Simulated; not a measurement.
# Where the states of BiBr₃ monolayer lie

BiBr₃ monolayer, with a = 7.237 Å in the plane. Computed with r²SCAN (a plane-wave cutoff of 500 eV and 4 × 4 × 1 k-points). The curves are smoothed (Gaussian, σ = 0.17 eV). Zero is the top of the valence band.

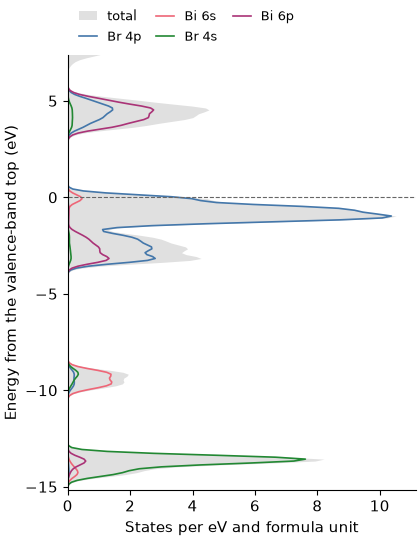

The uppermost 1 eV of the filled states is almost purely Br 4p (96 %). Above the gap of 3.4 eV, the first 1.5 eV of empty states are mostly Bi 6p (63 %) with Br 4p (29 %). Three groups of filled states stand apart in the plot, at least 3.2 eV from each other: 18 electrons per formula unit between −3.6 and 0.0 eV (Br 4p leads), 2 electrons per formula unit between −10.1 and −8.9 eV (Bi 6s leads) and 6 electrons per formula unit between −14.6 and −13.3 eV (Br 4s leads). The highest peak of filled states in the plot, at about −1.0 eV, is Br 4p alone.

r²SCAN as a rule gives too small a gap. Spin–orbit coupling is left out. It splits the 6p states of Bi by over 1 eV, which narrows such gaps, often by several tenths of an eV.

Measured cost: 51 s on 4 threads of Intel Xeon at 2.60GHz (Ice Lake), shared host (SCF, states at listed k-points, fields at the nuclei and DOS, r2SCAN, BiBr3, 8 atoms, k-mesh 4×4×1, cutoff 500 eV).
